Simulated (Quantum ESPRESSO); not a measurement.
# BP (F-43m): modes at Γ and the response to a field, part 2 of 2

Aim: the zone-centre modes of BP (F-43m).

Quantum ESPRESSO 7.5; DFT LDA, scalar-relativistic, plane waves, PseudoDojo norm-conserving pseudopotentials.

So far. Step 2 (A first look): A gap of 1.3 eV opens on this mesh, so the crystal is taken as an insulator; the start stands at -5.4 GPa. Step 4 (Self-consistent run for the response): The cell stands at -0.01 GPa, close enough for phonons. The relaxed cell has a = 4.487 Å (conventional setting).

**5. Linear response at Γ**

At q = 0 one unit cell holds all displacements; symmetry groups them into irreducible representations that are solved one by one. The response to a field gives ε∞ and the Born charges, which polar modes need.

ph.in reads:

```
phonons
&inputph
   prefix = 'x'
   outdir = './tmp'
   fildyn = 'g.dyn'
   tr2_ph = 1.0d-18
   epsil = .true.
/
0.000000000000 0.000000000000 0.000000000000
```

Run with:

```console
$ OMP_NUM_THREADS=1 mpirun -n 4 ph.x -nk 4 -in ph.in > ph.out
```

What it wrote:

```text
[banners, grids, parts of the stress and lines that vanish by symmetry left out]
[banner, memory and clock lines left out]
Program PHONON v.7.5

     ./tmp/x.save/

     IMPORTANT: XC functional enforced from input :
     Exchange-correlation= PW
                           (   1   4   0   0   0   0   0)
     Any further DFT definition will be discarded
     Please, verify this is what you really want

     G-vector sticks info

     Reading collected, re-writing distributed wavefunctions in ./tmp/

     Number and degeneracy of irreps per q-point
       N         xq(1)         xq(2)         xq(3)   N irreps
       1   0.000000000   0.000000000   0.000000000       2
        3   3

     Calculation of q =    0.0000000   0.0000000   0.0000000

     phonons

     bravais-lattice index     =            0
     lattice parameter (alat)  =       5.9958  a.u.
     unit-cell volume          =     152.4179 (a.u.)^3
     number of atoms/cell      =            2
     number of atomic types    =            2
     kinetic-energy cut-off    =      84.0000  Ry
     charge density cut-off    =     336.0000  Ry
     convergence threshold     =      1.0E-18
     beta                      =       0.7000
     number of iterations used =            4
     Exchange-correlation= PW
                           (   1   4   0   0   0   0   0)

     celldm(1)=    5.99584  celldm(2)=    0.00000  celldm(3)=    0.00000
     celldm(4)=    0.00000  celldm(5)=    0.00000  celldm(6)=    0.00000

     crystal axes: (cart. coord. in units of alat)
               a(1) = ( -0.7071  0.0000  0.7071 )
               a(2) = (  0.0000  0.7071  0.7071 )
               a(3) = ( -0.7071  0.7071  0.0000 )

     reciprocal axes: (cart. coord. in units 2 pi/alat)
               b(1) = ( -0.7071 -0.7071  0.7071 )
               b(2) = (  0.7071  0.7071  0.7071 )
               b(3) = ( -0.7071  0.7071 -0.7071 )

     Atoms inside the unit cell:

     Cartesian axes

     site n.  atom      mass           positions (alat units)
        1  B      10.8100   tau(    1) = (    0.00000    0.00000    0.00000  )
        2  P      30.9738   tau(    2) = (   -0.35355    0.35355    0.35355  )

     Computing dynamical matrix for
                    q = (   0.0000000   0.0000000   0.0000000 )

     25 Sym.Ops. (with q -> -q+G )

     G cutoff =  305.9710  (  15905 G-vectors)     FFT grid: ( 36, 36, 36)
     number of k points=    72
                       cart. coord. in units 2pi/alat
        k(    1) = (   0.0000000   0.0000000   0.0000000), wk =   0.0011574
        k(    2) = (  -0.0589256   0.0589256  -0.0589256), wk =   0.0092593
        k(    3) = (  -0.1178511   0.1178511  -0.1178511), wk =   0.0092593
        [... further k-points left out ...]

     PseudoPot. # 1 for B  read from file:
     ./pseudo/B.upf
     Pseudo is Norm-conserving + core correction, Zval =  3.0
     Using radial grid of 1498 points,  4 beta functions with:
                l(1) =   0
                l(2) =   0
                l(3) =   1
                l(4) =   1

     PseudoPot. # 2 for P  read from file:
     ./pseudo/P.upf
     Pseudo is Norm-conserving + core correction, Zval =  5.0
     Using radial grid of 1298 points,  6 beta functions with:
                l(1) =   0
                l(2) =   0
                l(3) =   1
                l(4) =   1
                l(5) =   2
                l(6) =   2

     Mode symmetry, T_d (-43m)  point group:

     Electric field:
     Dielectric constant
     Born effective charges as d Force / d E

     Atomic displacements:
     There are    2 irreducible representations

     Representation     1      3 modes -  To be done

     Representation     2      3 modes -  To be done

     Alpha used in Ewald sum =   2.8000

     Electric Fields Calculation

      iter #   1   av.it.:   6.8
      thresh= 1.000E-02 alpha_mix =  0.700 |ddv_scf|^2 =  1.155E-07

      iter #   2   av.it.:  11.7
      thresh= 3.399E-05 alpha_mix =  0.700 |ddv_scf|^2 =  2.127E-09

      iter #   3   av.it.:  11.8
      thresh= 4.612E-06 alpha_mix =  0.700 |ddv_scf|^2 =  4.839E-11

      iter #   4   av.it.:  12.0
      thresh= 6.957E-07 alpha_mix =  0.700 |ddv_scf|^2 =  2.365E-13

      iter #   5   av.it.:  11.3
      thresh= 4.864E-08 alpha_mix =  0.700 |ddv_scf|^2 =  1.157E-14

      iter #   6   av.it.:  11.4
      thresh= 1.076E-08 alpha_mix =  0.700 |ddv_scf|^2 =  4.655E-17

      iter #   7   av.it.:  11.6
      thresh= 6.823E-10 alpha_mix =  0.700 |ddv_scf|^2 =  1.034E-18

      iter #   8   av.it.:  11.7
      thresh= 1.017E-10 alpha_mix =  0.700 |ddv_scf|^2 =  2.951E-21

     End of electric fields calculation

          Dielectric constant in cartesian axis

          (       9.159297068      -0.000000000       0.000000000 )
          (      -0.000000000       9.159297068       0.000000000 )
          (      -0.000000000       0.000000000       9.159297068 )

          Effective charges (d Force / dE) in cartesian axis without acoustic sum rule applied (asr)

           atom    1  B     Mean Z*:       -0.64515
      Ex  (       -0.64515       -0.00000       -0.00000 )
      Ey  (       -0.00000       -0.64515        0.00000 )
      Ez  (       -0.00000        0.00000       -0.64515 )
           atom    2  P     Mean Z*:        0.64151
      Ex  (        0.64151       -0.00000       -0.00000 )
      Ey  (       -0.00000        0.64151        0.00000 )
      Ez  (       -0.00000        0.00000        0.64151 )

          Effective charges Sum: Mean:       -0.00364
             -0.00364       -0.00000       -0.00000
             -0.00000       -0.00364        0.00000
             -0.00000        0.00000       -0.00364

          Effective charges (d Force / dE) in cartesian axis with asr applied:
           atom    1  B     Mean Z*:       -0.64333
      E*x (       -0.64333       -0.00000        0.00000 )
      E*y (        0.00000       -0.64333        0.00000 )
      E*z (        0.00000       -0.00000       -0.64333 )
           atom    2  P     Mean Z*:        0.64333
      E*x (        0.64333        0.00000       -0.00000 )
      E*y (       -0.00000        0.64333       -0.00000 )
      E*z (       -0.00000        0.00000        0.64333 )

     Representation #   1 modes #   1   2   3

     Self-consistent Calculation

      iter #   1   av.it.:   6.7
      thresh= 1.000E-02 alpha_mix =  0.700 |ddv_scf|^2 =  4.138E-08

      iter #   2   av.it.:  11.8
      thresh= 2.034E-05 alpha_mix =  0.700 |ddv_scf|^2 =  9.421E-10

      iter #   3   av.it.:  11.8
      thresh= 3.069E-06 alpha_mix =  0.700 |ddv_scf|^2 =  6.042E-11

      iter #   4   av.it.:  11.5
      thresh= 7.773E-07 alpha_mix =  0.700 |ddv_scf|^2 =  1.533E-13

      iter #   5   av.it.:  11.6
      thresh= 3.915E-08 alpha_mix =  0.700 |ddv_scf|^2 =  5.701E-15

      iter #   6   av.it.:  12.0
      thresh= 7.550E-09 alpha_mix =  0.700 |ddv_scf|^2 =  1.402E-17

      iter #   7   av.it.:  11.9
      thresh= 3.745E-10 alpha_mix =  0.700 |ddv_scf|^2 =  5.870E-19

     End of self-consistent calculation

     Convergence has been achieved

     Representation #   2 modes #   4   5   6

     Self-consistent Calculation

      iter #   1   av.it.:   7.0
      thresh= 1.000E-02 alpha_mix =  0.700 |ddv_scf|^2 =  4.173E-08

      iter #   2   av.it.:  12.1
      thresh= 2.043E-05 alpha_mix =  0.700 |ddv_scf|^2 =  1.650E-10

      iter #   3   av.it.:  12.1
      thresh= 1.285E-06 alpha_mix =  0.700 |ddv_scf|^2 =  1.002E-11

      iter #   4   av.it.:  12.1
      thresh= 3.165E-07 alpha_mix =  0.700 |ddv_scf|^2 =  6.760E-14

      iter #   5   av.it.:  12.1
      thresh= 2.600E-08 alpha_mix =  0.700 |ddv_scf|^2 =  1.670E-15

      iter #   6   av.it.:  12.2
      thresh= 4.087E-09 alpha_mix =  0.700 |ddv_scf|^2 =  7.052E-18

      iter #   7   av.it.:  11.9
      thresh= 2.656E-10 alpha_mix =  0.700 |ddv_scf|^2 =  2.753E-19

     End of self-consistent calculation

     Convergence has been achieved

     Number of q in the star =    1
     List of q in the star:
          1   0.000000000   0.000000000   0.000000000

          Dielectric constant in cartesian axis

          (       9.159297068      -0.000000000       0.000000000 )
          (      -0.000000000       9.159297068       0.000000000 )
          (      -0.000000000       0.000000000       9.159297068 )

          Effective charges (d Force / dE) in cartesian axis without acoustic sum rule applied (asr)

           atom    1  B     Mean Z*:       -0.64515
      Ex  (       -0.64515       -0.00000       -0.00000 )
      Ey  (       -0.00000       -0.64515        0.00000 )
      Ez  (       -0.00000        0.00000       -0.64515 )
           atom    2  P     Mean Z*:        0.64151
      Ex  (        0.64151       -0.00000       -0.00000 )
      Ey  (       -0.00000        0.64151        0.00000 )
      Ez  (       -0.00000        0.00000        0.64151 )

          Effective charges Sum: Mean:       -0.00364
             -0.00364       -0.00000       -0.00000
             -0.00000       -0.00364        0.00000
             -0.00000        0.00000       -0.00364

          Effective charges (d Force / dE) in cartesian axis with asr applied:
           atom    1  B     Mean Z*:       -0.64333
      E*x (       -0.64333       -0.00000        0.00000 )
      E*y (        0.00000       -0.64333        0.00000 )
      E*z (        0.00000       -0.00000       -0.64333 )
           atom    2  P     Mean Z*:        0.64333
      E*x (        0.64333        0.00000       -0.00000 )
      E*y (       -0.00000        0.64333       -0.00000 )
      E*z (       -0.00000        0.00000        0.64333 )

     Diagonalizing the dynamical matrix

     q = (    0.000000000   0.000000000   0.000000000 )

 **************************************************************************
     freq (    1) =      -0.015878 [THz] =      -0.529625 [cm-1]
     freq (    2) =      -0.015878 [THz] =      -0.529625 [cm-1]
     freq (    3) =      -0.015878 [THz] =      -0.529625 [cm-1]
     freq (    4) =      24.617863 [THz] =     821.163523 [cm-1]
     freq (    5) =      24.617863 [THz] =     821.163523 [cm-1]
     freq (    6) =      24.617863 [THz] =     821.163523 [cm-1]
 **************************************************************************

     Mode symmetry, T_d (-43m)  point group:

     freq (   1-   3) =         -0.5  [cm-1]   --> T_2  G_15 P_4   I+R
     freq (   4-   6) =        821.2  [cm-1]   --> T_2  G_15 P_4   I+R
```

Wall time 66 s (4 MPI ranks of Arm Neoverse V1, shared host).

This step gave:

- miss of the charge sum rule: 0.003640 e
- largest acoustic frequency at the zone centre before the sum rule: -0.53 cm⁻¹
- highest optical zone-centre mode (no LO-TO term): 821.2 cm⁻¹
- lowest optical zone-centre mode: 821.2 cm⁻¹
- mean high-frequency dielectric constant: 9.159
- largest Born charge in size (third of the trace): 0.6452 e

Born charge (rows field, columns displacement), before the sum rule (e), principal values of the symmetric part by kind of site:

| atom | atoms with these values | low | middle | high | mean |
| --- | --- | --- | --- | --- | --- |
| B1 | 1 | -0.6452 | -0.6452 | -0.6452 | -0.6452 |
| P2 | 1 | 0.6415 | 0.6415 | 0.6415 | 0.6415 |

In full for B1:

```
-0.6452  0.0000  0.0000
 0.0000 -0.6452  0.0000
 0.0000  0.0000 -0.6452
```

High-frequency dielectric tensor:

```
9.16 0.00 0.00
0.00 9.16 0.00
0.00 0.00 9.16
```

The acoustic modes at Γ come out as far as 0.5 cm⁻¹ from zero, where they should vanish, a small numerical error; the Born charges miss their sum rule by 0.0036 e, which is good.

**6. Zone-centre analysis**

A rigid shift of the crystal must cost nothing, but grids and finite bases break this; the acoustic sum rule is imposed before the matrix is diagonalised again. With Born charges the intensities follow, and the static dielectric tensor.

dynmat.in reads:

```
&input
   fildyn = 'g.dyn'
   asr = 'simple'
   fileig = 'dynmat.eig'
   lperm = .true.
/
```

Run with:

```console
$ dynmat.x -in dynmat.in > dynmat.out
```

What it wrote:

```text
[banner, memory and clock lines left out]
Program DYNMAT v.7.5

     Reading Dynamical Matrix from file g.dyn
     ...Force constants read
     ...epsilon and Z* read
     A direction for q was not specified:TO-LO splitting will be absent

     Polarizability (A^3 units)
     multiply by 0.268834 for Clausius-Mossotti correction
        14.665007   -0.000000   -0.000000
        -0.000000   14.665007    0.000000
         0.000000    0.000000   14.665007

     IR activities are in (D/A)^2/amu units

# mode   [cm-1]    [THz]      IR
    1     -0.00   -0.0000    0.0000
    2      0.00    0.0000    0.0000
    3      0.00    0.0000    0.0000
    4    821.16   24.6179    1.1916
    5    821.16   24.6179    1.1916
    6    821.16   24.6179    1.1916

Electronic dielectric permittivity tensor (relative, adimensional)
         9.159297   -0.000000   -0.000000
        -0.000000    9.159297    0.000000
         0.000000    0.000000    9.159297

 ... with zone-center polar mode contributions
         9.326166    0.000000    0.000000
         0.000000    9.326166    0.000000
         0.000000    0.000000    9.326166
```

Wall time 0.45 s (1 thread).

Numbers from this step:

* mean static dielectric constant: 9.326

Unit eigenvectors of the mass-weighted matrix after the sum rule; no LO-TO term. Modes at Γ, with each element's share of the kinetic energy:

| mode | frequency (cm⁻¹) | symmetry | B % | P % |
| --- | --- | --- | --- | --- |
| 1 | 0.0 | acoustic | 26 | 74 |
| 2 | 0.0 | acoustic | 26 | 74 |
| 3 | 0.0 | acoustic | 26 | 74 |
| 4 | 821.2 | T2 | 74 | 26 |
| 5 | 821.2 | T2 | 74 | 26 |
| 6 | 821.2 | T2 | 74 | 26 |

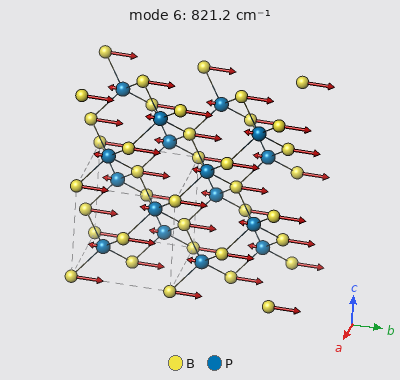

Displacement patterns of mode 6 at Γ; arrows are exaggerated. Bonds to atoms that aren't drawn are left out. 1×2×2 conventional cells are drawn. Some periodic images of atoms are drawn too.

Degenerate modes summed, no LO-TO term. Infrared lines, with heights relative to the strongest:

| position (cm⁻¹) | lines merged | label | IR intensity, relative |
| --- | --- | --- | --- |
| 821 | 3 | T2 | 100 |

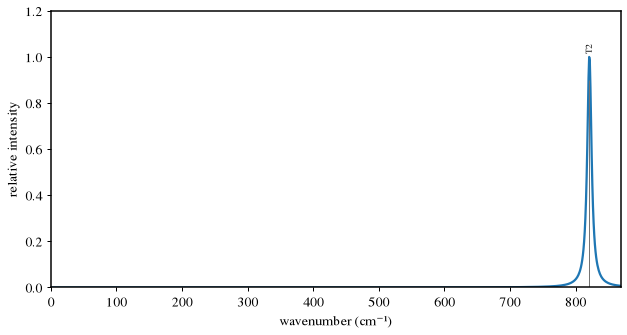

The infrared spectrum, broadened with Lorentzians of width 8 cm⁻¹; bars mark the lines.

Static dielectric tensor (ions relaxed, fixed cell):

```
9.33 0.00 0.00
0.00 9.33 0.00
0.00 0.00 9.33
```

The rule moves no optical mode by more than 0.1 cm⁻¹.

**7. The LO-TO splitting (1 0 0)**

A longitudinal polar mode sets up a macroscopic field that stiffens it; the term hangs on the direction from which q goes to zero.

dynmat.in reads:

```
&input
   fildyn = 'g.dyn'
   asr = 'simple'
   fileig = 'dynmat.eig'
   q(1) = 1.0
   q(2) = 0.0
   q(3) = 0.0
/
```

Run with:

```console
$ dynmat.x -in dynmat.in > dynmat.out
```

What it wrote:

```text
[banner, memory and clock lines left out]
Program DYNMAT v.7.5

     Reading Dynamical Matrix from file g.dyn
     ...Force constants read
     ...epsilon and Z* read

     Polarizability (A^3 units)
     multiply by 0.268834 for Clausius-Mossotti correction
        14.665007   -0.000000   -0.000000
        -0.000000   14.665007    0.000000
         0.000000    0.000000   14.665007

     IR activities are in (D/A)^2/amu units

# mode   [cm-1]    [THz]      IR
    1     -0.00   -0.0000    0.0000
    2     -0.00   -0.0000    0.0000
    3      0.00    0.0000    0.0000
    4    821.16   24.6179    1.1916
    5    821.16   24.6179    1.1916
    6    828.61   24.8411    1.1916
```

Run time: 0.45 s. Hardware: 1 thread.

This step gave:

```yaml
highest_mode_moved_by_the_lo_to_term: 828.6 cm⁻¹
```

Zone-centre frequencies as printed; negative means imaginary. Modes:

| mode | frequency (cm⁻¹) |
| --- | --- |
| 1 | 0 |
| 2 | 0 |
| 3 | 0 |
| 4 | 821.2 |
| 5 | 821.2 |
| 6 | 828.6 |

The field moves one mode, from 821 to 829 cm⁻¹; the others stay.

**8. Outcome**

```json
{
  "space group after relaxation": "F-43m",
  "volume per atom": "11.3 Å³",
  "gap on the k-mesh": "1.16 eV",
  "highest optical zone-centre mode (no LO-TO term)": "821.2 cm⁻¹",
  "highest mode moved by the LO-TO term": "828.6 cm⁻¹",
  "mean high-frequency dielectric constant": "9.16",
  "largest Born charge in size (third of the trace)": "0.645 e",
  "mean static dielectric constant": "9.33",
  "imaginary optical modes at the zone centre (no q mesh in this session)": "none"
}
```

**Reading.** At the LDA level the optical modes of BP (F-43m) at the zone centre (no LO-TO term) lie at 821 cm⁻¹. Along the directions run, the highest mode that the macroscopic field moves lies at 829 cm⁻¹. Lattice motion raises the mean dielectric constant from 9.159 to 9.326. The Lyddane-Sachs-Teller relation holds: (ωLO/ωTO)² is 1.02 and ε₀/ε∞ is 1.02. These are harmonic frequencies at zero temperature: anharmonic shifts and linewidths and thermal expansion are left out.

Calculation against experiment:

| quantity | measured | LDA PseudoDojo norm-conserving, Quantum ESPRESSO |
| --- | --- | --- |
| lattice constant a (Å) | 4.5383 | 4.487 (-1.1 %) |
| Raman mode, TO at Gamma (T2), ambient … (cm⁻¹) | 794 | 821 (+3.4 %) |

Measured values from arxiv:1906.04101 (2019) and arxiv:1505.05714 (2015).

Verdict: The lattice constant a is off by -1.1 %: fair agreement. The Raman mode is off by +3.4 %: fair agreement. The grades are ours: good and fair within 0.7 and 1.5 % for the lattice constant a and 3 and 7 % for the Raman mode. Zero-point motion and thermal expansion (measured at up to 300 K) are not in the computed lattice constants and Raman mode.

[Host names and launcher messages were left out of these logs when they were recorded.]

[Logs are printed without paths, hosts, clocks, repeated set-up lines and the standing remarks that a program may print on its own settings, such as how far it seeks lower states.]

[Hosts, paths, dates, database ids (printed as entryN), source tags and the programs' standing remarks are cut or masked in the printed files.]
